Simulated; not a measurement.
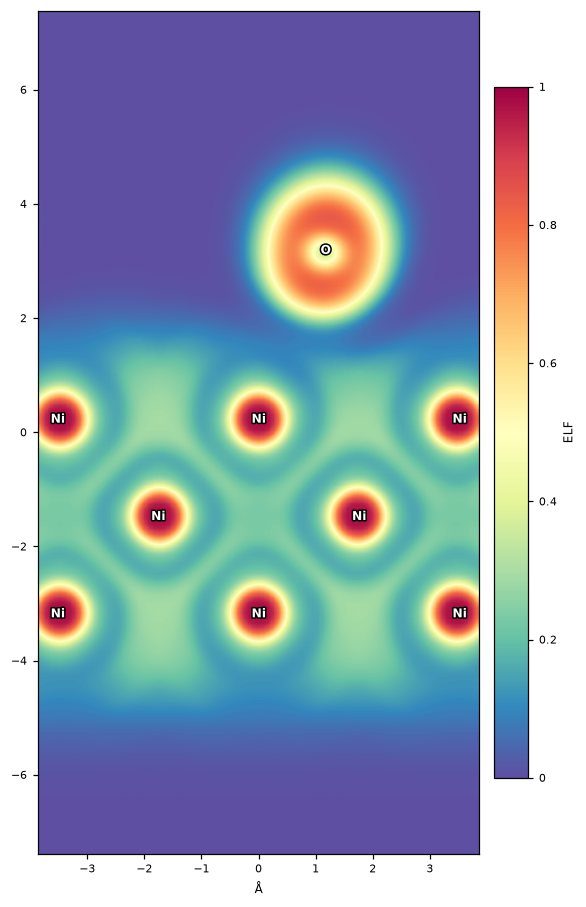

Ni12O (slab). ELF on the (11̄0) plane of the calculation cell, a cut from vacuum to vacuum.

A point of a scan over the structure, not its minimum; not relaxed (largest force 0.9 eV/Å); the SCF solution may not be the lowest one; PAW files of the earlier set (soft_1); spin-polarised.

Method: DFT PBE, scalar-relativistic, plane waves, PAW.

```
Ni O
1.0
     4.97647    0.00000    0.00000
     0.00000    4.97647    0.00000
     0.00000    0.00000   20.40944
Ni O
12 1
Direct
  0.25000 0.25000 0.19599
  0.25000 0.75000 0.19599
  0.75000 0.25000 0.19599
  0.75000 0.75000 0.19599
  0.00000 0.00000 0.27951
  0.00000 0.50000 0.27951
  0.50000 0.00000 0.27951
  0.50000 0.50000 0.27951
  0.25000 0.25000 0.36304
  0.25000 0.75000 0.36304
  0.75000 0.25000 0.36304
  0.75000 0.75000 0.36304
  0.41667 0.41667 0.50758
```

Question: What do the fields say about this system?

Answer:
- The plane passes through Ni and O nuclei.
- Ni–Ni (2.45 Å): the ELF is about 0.25 at the midpoint: no shared electron pair shows on this line.
- Ni–O (3.17 Å): the ELF is about 0.10 at the midpoint; no shared electron pair shows on this line.
- The features right at Ni lie inside the PAW spheres, where the map follows smoothed inner orbitals and isn't to be read closely.

Question: How are the moments arranged in this solution?

Answer: Parallel moments (a ferromagnetic arrangement) in this solution; site moments Ni: +0.8 μB (×12); O: +1.7 μB in one cell of 13 atoms.

Time and hardware: the PBE single point behind this (13 atoms in its input) needed 4 min (wall time) on 8 threads of Arm Neoverse N1, with a peak memory of 3.7 GiB. The command was `dft run input.yaml --threads 8 --pin off --max-ram 22528MiB --backend cpu --events-out ev --progress --plain --runs-dir out`. The host was shared, and the program was a development build.
